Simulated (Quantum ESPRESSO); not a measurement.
# Neighbours in Cr₂CoO₄, shell by shell

Cochromite (Cr₂CoO₄) (space group Fd3̄m, No. 227); a = 8.287 Å. This is the relaxed structure, by PBEsol in Quantum ESPRESSO.

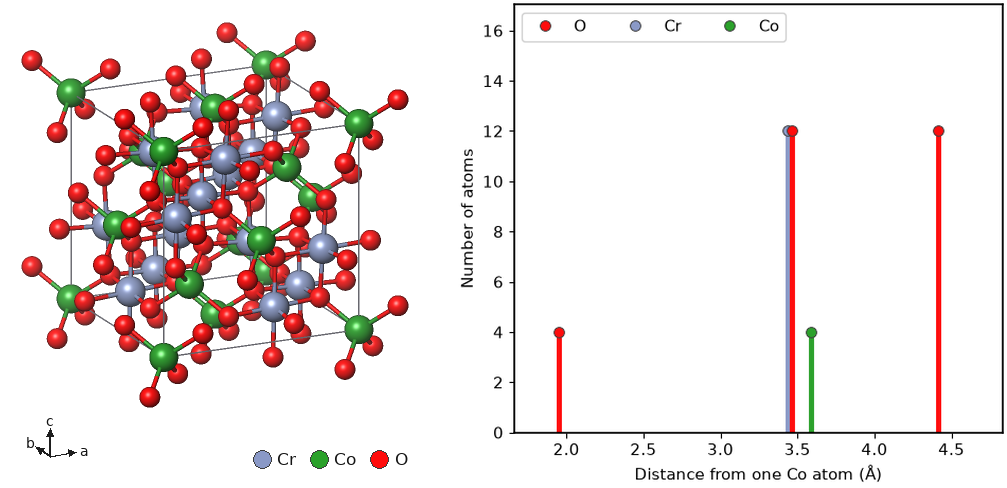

Counting outward from one Co, the atoms come in shells: 4 O at 1.95 Å, 12 Cr at 3.44 Å, 12 O at 3.47 Å and 4 Co at 3.59 Å. A pair distribution function has its peaks at these distances, each broadened by the atoms' motion. The nearest other Co atoms lie 3.59 Å away, 1.84 times as far as the first shell.

```
distance (Å)  element  atoms
       1.953        O      4
       3.436       Cr     12
       3.467        O     12
       3.589       Co      4
       4.412        O     12
```

Measured cost: 14 min on 4 MPI ranks of Arm Neoverse V2, shared host (Quantum ESPRESSO's pw.x, cell relaxation, PBEsol, spin-polarised, Cr2CoO4, 14 atoms, k-mesh 4×4×4, cutoff 1306.1 eV).

[This study's Quantum ESPRESSO runs used version 7.5.]
